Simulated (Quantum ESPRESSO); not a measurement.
# Run report: Ca, relaxation of cell and atoms (part 1 of 2)

System: Ca (Fm-3m, 1 atom in the cell).
Method: Kohn-Sham DFT of a periodic cell, r2SCAN, SG15 PBE 1.2, no spin polarisation (Quantum ESPRESSO 7.5).

The structure derives from an entry of the Crystallography Open Database.

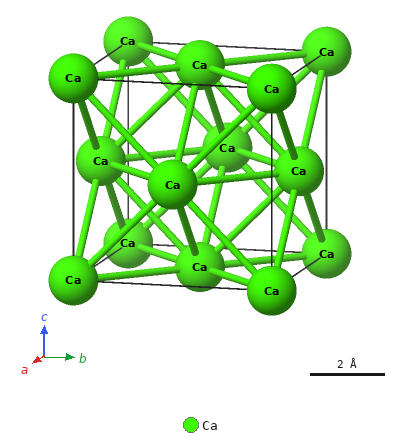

The structure as given in the input (ball-and-stick view of the cell 4 times as large as that of the calculation, set on its symmetry axes, seen slightly off an axis). An atom can appear more than once, as a periodic image. Near neighbours in the periodic cell (some may lie outside the picture): Ca has 12 Ca at 3.95 Å.

Input:
```
&CONTROL
  calculation = 'vc-relax'
  prefix = 'pwscf'
  outdir = './tmp'
  pseudo_dir = './pseudo'
  tprnfor = .true.
  tstress = .true.
  disk_io = 'low'
  nstep = 40
  forc_conv_thr = 0.0004
  etot_conv_thr = 1d-05
/
&SYSTEM
  ibrav = 0
  nat = 1
  ntyp = 1
  ecutwfc = 68
  nbnd = 10
  input_dft = 'r2scan'
  occupations = 'smearing'
  smearing = 'fd'
  degauss = 0.00367493
  nosym = .true.
/
&ELECTRONS
  conv_thr = 1d-08
  electron_maxstep = 120
  mixing_beta = 0.5
/
&IONS
  ion_dynamics = 'bfgs'
/
&CELL
  cell_dynamics = 'bfgs'
  press = 0
  press_conv_thr = 0.3
/
ATOMIC_SPECIES
Ca    40.0780 Ca_ONCV_PBE-1.2.upf
CELL_PARAMETERS angstrom
   0.0000000000    2.7942000000    2.7942000000
   2.7942000000    0.0000000000    2.7942000000
   2.7942000000    2.7942000000    0.0000000000
ATOMIC_POSITIONS angstrom
Ca     0.0000000000    0.0000000000    0.0000000000
K_POINTS automatic
6 6 6 0 0 0
```

Hardware: 1 thread of Arm Neoverse V2, 24 GiB of memory available, shared host.

Launch command:
```bash
OMP_NUM_THREADS=1 pw.x -in pw.in > pw.out
```

What the program printed:
```
This program is part of the open-source Quantum ESPRESSO suite
     for quantum simulation of materials; please cite
         "P. Giannozzi et al., J. Phys.:Condens. Matter 21 395502 (2009);
         "P. Giannozzi et al., J. Phys.:Condens. Matter 29 465901 (2017);
         "P. Giannozzi et al., J. Chem. Phys. 152 154105 (2020);
          URL
     in publications or presentations arising from this work. More details at

     IMPORTANT: XC functional enforced from input :
     Exchange-correlation= R2SCAN
                           (   0   0   0   0   0 497 498)
     Any further DFT definition will be discarded
     Please, verify this is what you really want

     G-vector sticks info
     --------------------
     sticks:   dense  smooth     PW     G-vecs:    dense   smooth      PW
     Sum        1039    1039    313                22227    22227    3719

     Using Slab Decomposition

     bravais-lattice index     =            0
     lattice parameter (alat)  =       7.4674  a.u.
     unit-cell volume          =     294.4415 (a.u.)^3
     number of atoms/cell      =            1
     number of atomic types    =            1
     number of electrons       =        10.00
     number of Kohn-Sham states=           10
     kinetic-energy cutoff     =      68.0000  Ry
     charge density cutoff     =     272.0000  Ry
     scf convergence threshold =      1.0E-08
     mixing beta               =       0.5000
     number of iterations used =            8  plain     mixing
     energy convergence thresh.=      1.0E-05
     force convergence thresh. =      4.0E-04
     press convergence thresh. =      3.0E-01
     Exchange-correlation= R2SCAN
                           (   0   0   0   0   0 497 498)
     nstep                     =           40

     celldm(1)=   7.467433  celldm(2)=   0.000000  celldm(3)=   0.000000
     celldm(4)=   0.000000  celldm(5)=   0.000000  celldm(6)=   0.000000

     crystal axes: (cart. coord. in units of alat)
               a(1) = (   0.000000   0.707107   0.707107 )
               a(2) = (   0.707107   0.000000   0.707107 )
               a(3) = (   0.707107   0.707107   0.000000 )

     reciprocal axes: (cart. coord. in units 2 pi/alat)
               b(1) = ( -0.707107  0.707107  0.707107 )
               b(2) = (  0.707107 -0.707107  0.707107 )
               b(3) = (  0.707107  0.707107 -0.707107 )

     PseudoPot. # 1 for Ca read from file:
     Ca_ONCV_PBE-1.2.upf
     Pseudo is Norm-conserving, Zval = 10.0
     Generated using ONCVPSP code by D. R. Hamann
     Using radial grid of  602 points,  6 beta functions with:
                l(1) =   0
                l(2) =   0
                l(3) =   1
                l(4) =   1
                l(5) =   2
                l(6) =   2

     atomic species   valence    mass     pseudopotential
     Ca               10.00    40.07800     Ca( 1.00)

     No symmetry found

   Cartesian axes

     site n.     atom                  positions (alat units)
         1        Ca     tau(   1) = (   0.0000000   0.0000000   0.0000000  )

     number of k points=   112  Fermi-Dirac smearing, width (Ry)=  0.0037

     Number of k-points >= 100: set verbosity='high' to print them.

     Dense  grid:    22227 G-vectors     FFT dimensions: (  40,  40,  40)

     WARNING: libxc functional with ID  497 depends
      on external parameters: check the user_guide of
      QE if you need to modify them or to check their
      default values.

     WARNING: libxc functional with ID  498 depends
      on external parameters: check the user_guide of
      QE if you need to modify them or to check their
      default values.

     Initial potential from superposition of free atoms

     starting charge       9.7961, renormalised to      10.0000
     Starting wfcs are random

     Self-consistent Calculation

     iteration #  1     ecut=    68.00 Ry     beta= 0.50
     Davidson diagonalization with overlap
     ethr =  1.00E-02,  avg # of iterations =  9.5

     total energy              =     -73.78476421 Ry
     estimated scf accuracy    <       4.23316386 Ry

     iteration #  2     ecut=    68.00 Ry     beta= 0.50
     Davidson diagonalization with overlap
     ethr =  1.00E-02,  avg # of iterations =  1.0

     total energy              =     -73.79969019 Ry
     estimated scf accuracy    <       1.07096857 Ry

     iteration #  3     ecut=    68.00 Ry     beta= 0.50
     Davidson diagonalization with overlap
     ethr =  1.00E-02,  avg # of iterations =  1.0

     total energy              =     -73.80380453 Ry
     estimated scf accuracy    <       0.00146929 Ry

     iteration #  4     ecut=    68.00 Ry     beta= 0.50
     Davidson diagonalization with overlap
     ethr =  1.47E-05,  avg # of iterations =  8.4

     total energy              =     -73.80544849 Ry
     estimated scf accuracy    <       0.00064858 Ry

     iteration #  5     ecut=    68.00 Ry     beta= 0.50
     Davidson diagonalization with overlap
     ethr =  6.49E-06,  avg # of iterations =  1.4

     total energy              =     -73.80546526 Ry
     estimated scf accuracy    <       0.00006297 Ry

     iteration #  6     ecut=    68.00 Ry     beta= 0.50
     Davidson diagonalization with overlap
     ethr =  6.30E-07,  avg # of iterations =  2.7

     total energy              =     -73.80546725 Ry
     estimated scf accuracy    <       0.00001674 Ry

     iteration #  7     ecut=    68.00 Ry     beta= 0.50
     Davidson diagonalization with overlap
     ethr =  1.67E-07,  avg # of iterations =  1.1

     total energy              =     -73.80546814 Ry
     estimated scf accuracy    <       0.00000012 Ry

     iteration #  8     ecut=    68.00 Ry     beta= 0.50
     Davidson diagonalization with overlap
     ethr =  1.16E-09,  avg # of iterations =  3.0

     End of self-consistent calculation

     Number of k-points >= 100: set verbosity='high' to print the bands.

     the Fermi energy is     4.8836 ev

!    total energy              =     -73.80546817 Ry
     estimated scf accuracy    <          6.2E-09 Ry
     smearing contrib. (-TS)   =      -0.00127107 Ry
     internal energy E=F+TS    =     -73.80419711 Ry

     The total energy is F=E-TS. E is the sum of the following terms:
     one-electron contribution =     -40.45592274 Ry
     hartree contribution      =      20.23817658 Ry
     xc contribution           =     -10.17143905 Ry
     ewald contribution        =     -43.41501190 Ry

     convergence has been achieved in   8 iterations

     Forces acting on atoms (cartesian axes, Ry/au):

     atom    1 type  1   force =     0.00000000    0.00000000    0.00000000

     Total force =     0.000000     Total SCF correction =     0.000009

     Computing stress (Cartesian axis) and pressure

          total   stress  (Ry/bohr**3)                   (kbar)     P=       -2.37
  -0.00001607  -0.00000001  -0.00000000           -2.36       -0.00       -0.00
  -0.00000001  -0.00001608  -0.00000000           -0.00       -2.37       -0.00
  -0.00000000  -0.00000000  -0.00001609           -0.00       -0.00       -2.37

     BFGS Geometry Optimization
     Energy error            =      5.7E-06 Ry
     Gradient error          =      0.0E+00 Ry/Bohr
     Cell gradient error     =      2.4E+00 kbar

     number of scf cycles    =   1
     number of bfgs steps    =   0

     enthalpy           new  =     -73.8054681724 Ry

     new trust radius        =       0.0013804064 bohr
     new conv_thr            =       0.0000000100 Ry

     new unit-cell volume =    294.08658 a.u.^3 (    43.57913 Ang^3 )
     density =      1.52713 g/cm^3

CELL_PARAMETERS (angstrom)
  -0.000000895   2.793076639   2.793075941
   2.793077248  -0.000000919   2.793075965
   2.793076584   2.793075999  -0.000000256

ATOMIC_POSITIONS (angstrom)
Ca               0.0000000000        0.0000000000        0.0000000000

     NEW-OLD atomic charge density approx. for the potential
     New effective cutoffs (rho, wfc):  272.08   68.05

     Self-consistent Calculation

     iteration #  1     ecut=    68.00 Ry     beta= 0.50
     Davidson diagonalization with overlap
     ethr =  1.00E-06,  avg # of iterations =  2.0

     Threshold (ethr) on eigenvalues was too large:
     Diagonalizing with lowered threshold

     Davidson diagonalization with overlap
     ethr =  6.81E-08,  avg # of iterations =  1.0

     total energy              =     -73.80547324 Ry
     estimated scf accuracy    <       0.00000666 Ry

     iteration #  2     ecut=    68.00 Ry     beta= 0.50
     Davidson diagonalization with overlap
     ethr =  6.66E-08,  avg # of iterations =  1.0

     total energy              =     -73.80547368 Ry
     estimated scf accuracy    <       0.00000172 Ry

     iteration #  3     ecut=    68.00 Ry     beta= 0.50
     Davidson diagonalization with overlap
     ethr =  1.72E-08,  avg # of iterations =  1.0

     End of self-consistent calculation

     Number of k-points >= 100: set verbosity='high' to print the bands.

     the Fermi energy is     4.8917 ev

!    total energy              =     -73.80547370 Ry
     estimated scf accuracy    <          1.1E-09 Ry
     smearing contrib. (-TS)   =      -0.00126915 Ry
     internal energy E=F+TS    =     -73.80420455 Ry

     The total energy is F=E-TS. E is the sum of the following terms:
     one-electron contribution =     -40.42842844 Ry
     hartree contribution      =      20.22855614 Ry
     xc contribution           =     -10.17186064 Ry
     ewald contribution        =     -43.43247160 Ry

     convergence has been achieved in   3 iterations

     Forces acting on atoms (cartesian axes, Ry/au):

     atom    1 type  1   force =     0.00000000    0.00000000    0.00000000

     Total force =     0.000000     Total SCF correction =     0.000001

     Computing stress (Cartesian axis) and pressure

          total   stress  (Ry/bohr**3)                   (kbar)     P=       -2.18
  -0.00001481   0.00000000  -0.00000000           -2.18        0.00       -0.00
   0.00000000  -0.00001481   0.00000000            0.00       -2.18        0.00
  -0.00000000   0.00000000  -0.00001481           -0.00        0.00       -2.18

     Energy error            =      5.5E-06 Ry
     Gradient error          =      0.0E+00 Ry/Bohr
     Cell gradient error     =      2.2E+00 kbar

     number of scf cycles    =   2
     number of bfgs steps    =   1

     enthalpy           old  =     -73.8054681724 Ry
     enthalpy           new  =     -73.8054737001 Ry

     CASE: enthalpy          _new < enthalpy          _old

     WARNING: bfgs curvature condition failed, Theta= 0.869
     new trust radius        =       0.0020701939 bohr
     new conv_thr            =            1.0E-10 Ry

     new unit-cell volume =    293.55444 a.u.^3 (    43.50028 Ang^3 )
     density =      1.52990 g/cm^3

CELL_PARAMETERS (angstrom)
  -0.000001249   2.791391021   2.791390114
   2.791391747  -0.000001127   2.791389993
   2.791390918   2.791390071  -0.000000299

ATOMIC_POSITIONS (angstrom)
Ca               0.0000000000        0.0000000000        0.0000000000

     NEW-OLD atomic charge density approx. for the potential
     New effective cutoffs (rho, wfc):  272.41   68.13

     Self-consistent Calculation

     iteration #  1     ecut=    68.00 Ry     beta= 0.50
     Davidson diagonalization with overlap
     ethr =  1.00E-06,  avg # of iterations =  2.0

     total energy              =     -73.80547996 Ry
     estimated scf accuracy    <       0.00001541 Ry

     iteration #  2     ecut=    68.00 Ry     beta= 0.50
     Davidson diagonalization with overlap
     ethr =  1.54E-07,  avg # of iterations =  1.0

     total energy              =     -73.80548101 Ry
     estimated scf accuracy    <       0.00000380 Ry

     iteration #  3     ecut=    68.00 Ry     beta= 0.50
     Davidson diagonalization with overlap
     ethr =  3.80E-08,  avg # of iterations =  1.0

     total energy              =     -73.80548107 Ry
     estimated scf accuracy    <          4.0E-09 Ry

     iteration #  4     ecut=    68.00 Ry     beta= 0.50
     Davidson diagonalization with overlap
     ethr =  3.96E-11,  avg # of iterations =  4.1

     total energy              =     -73.80548108 Ry
     estimated scf accuracy    <          1.1E-09 Ry

     iteration #  5     ecut=    68.00 Ry     beta= 0.50
     Davidson diagonalization with overlap
     ethr =  1.13E-11,  avg # of iterations =  1.6

     End of self-consistent calculation

     Number of k-points >= 100: set verbosity='high' to print the bands.

     the Fermi energy is     4.9040 ev

!    total energy              =     -73.80548108 Ry
     estimated scf accuracy    <          4.7E-11 Ry
     smearing contrib. (-TS)   =      -0.00126623 Ry
     internal energy E=F+TS    =     -73.80421485 Ry

     The total energy is F=E-TS. E is the sum of the following terms:
     one-electron contribution =     -40.38705308 Ry
     hartree contribution      =      20.21402502 Ry
     xc contribution           =     -10.17248741 Ry
     ewald contribution        =     -43.45869939 Ry

     convergence has been achieved in   5 iterations

     Forces acting on atoms (cartesian axes, Ry/au):

     atom    1 type  1   force =     0.00000000    0.00000000    0.00000000

     Total force =     0.000000     Total SCF correction =     0.000000

     Computing stress (Cartesian axis) and pressure

          total   stress  (Ry/bohr**3)                   (kbar)     P=       -1.89
  -0.00001285   0.00000000   0.00000000           -1.89        0.00        0.00
   0.00000000  -0.00001285   0.00000000            0.00       -1.89        0.00
   0.00000000   0.00000000  -0.00001285            0.00        0.00       -1.89

     Energy error            =      7.4E-06 Ry
     Gradient error          =      0.0E+00 Ry/Bohr
     Cell gradient error     =      1.9E+00 kbar

     number of scf cycles    =   3
     number of bfgs steps    =   2

     enthalpy           old  =     -73.8054737001 Ry
     enthalpy           new  =     -73.8054810763 Ry

     CASE: enthalpy          _new < enthalpy          _old

     new trust radius        =       0.0031043539 bohr
     new conv_thr            =            1.0E-10 Ry

     new unit-cell volume =    292.75747 a.u.^3 (    43.38218 Ang^3 )
     density =      1.53406 g/cm^3

CELL_PARAMETERS (angstrom)
  -0.000001719   2.788862590   2.788861249
   2.788863648  -0.000001577   2.788861107
   2.788862487   2.788861286  -0.000000415

ATOMIC_POSITIONS (angstrom)
Ca               0.0000000000        0.0000000000        0.0000000000

     NEW-OLD atomic charge density approx. for the potential
     New effective cutoffs (rho, wfc):  272.90   68.26

     Self-consistent Calculation

     iteration #  1     ecut=    68.00 Ry     beta= 0.50
     Davidson diagonalization with overlap
     ethr =  1.00E-06,  avg # of iterations =  2.0

     total energy              =     -73.80548757 Ry
     estimated scf accuracy    <       0.00003481 Ry

     iteration #  2     ecut=    68.00 Ry     beta= 0.50
     Davidson diagonalization with overlap
     ethr =  3.48E-07,  avg # of iterations =  1.0

     total energy              =     -73.80548991 Ry
     estimated scf accuracy    <       0.00000860 Ry

     iteration #  3     ecut=    68.00 Ry     beta= 0.50
     Davidson diagonalization with overlap
     ethr =  8.60E-08,  avg # of iterations =  1.0

     total energy              =     -73.80549005 Ry
     estimated scf accuracy    <          8.4E-09 Ry

     iteration #  4     ecut=    68.00 Ry     beta= 0.50
     Davidson diagonalization with overlap
     ethr =  8.39E-11,  avg # of iterations =  4.1

     total energy              =     -73.80549006 Ry
     estimated scf accuracy    <          2.3E-09 Ry

     iteration #  5     ecut=    68.00 Ry     beta= 0.50
     Davidson diagonalization with overlap
     ethr =  2.33E-11,  avg # of iterations =  1.6

     total energy              =     -73.80549006 Ry
     estimated scf accuracy    <          1.4E-10 Ry

     iteration #  6     ecut=    68.00 Ry     beta= 0.50
     Davidson diagonalization with overlap
     ethr =  1.39E-12,  avg # of iterations =  1.6

     End of self-consistent calculation

     Number of k-points >= 100: set verbosity='high' to print the bands.

     the Fermi energy is     4.9225 ev

!    total energy              =     -73.80549006 Ry
     estimated scf accuracy    <          1.5E-11 Ry
     smearing contrib. (-TS)   =      -0.00126170 Ry
     internal energy E=F+TS    =     -73.80422836 Ry

     The total energy is F=E-TS. E is the sum of the following terms:
     one-electron contribution =     -40.32498684 Ry
     hartree contribution      =      20.19229859 Ry
     xc contribution           =     -10.17344064 Ry
     ewald contribution        =     -43.49809947 Ry

     convergence has been achieved in   6 iterations

     Forces acting on atoms (cartesian axes, Ry/au):

     atom    1 type  1   force =     0.00000000    0.00000000    0.00000000

     Total force =     0.000000     Total SCF correction =     0.000000

     Computing stress (Cartesian axis) and pressure

          total   stress  (Ry/bohr**3)                   (kbar)     P=       -1.43
  -0.00000972   0.00000000   0.00000000           -1.43        0.00        0.00
   0.00000000  -0.00000972   0.00000000            0.00       -1.43        0.00
   0.00000000   0.00000000  -0.00000972            0.00        0.00       -1.43

     Energy error            =      9.0E-06 Ry
     Gradient error          =      0.0E+00 Ry/Bohr
     Cell gradient error     =      1.4E+00 kbar

     number of scf cycles    =   4
     number of bfgs steps    =   3

     enthalpy           old  =     -73.8054810763 Ry
     enthalpy           new  =     -73.8054900564 Ry

     CASE: enthalpy          _new < enthalpy          _old
```
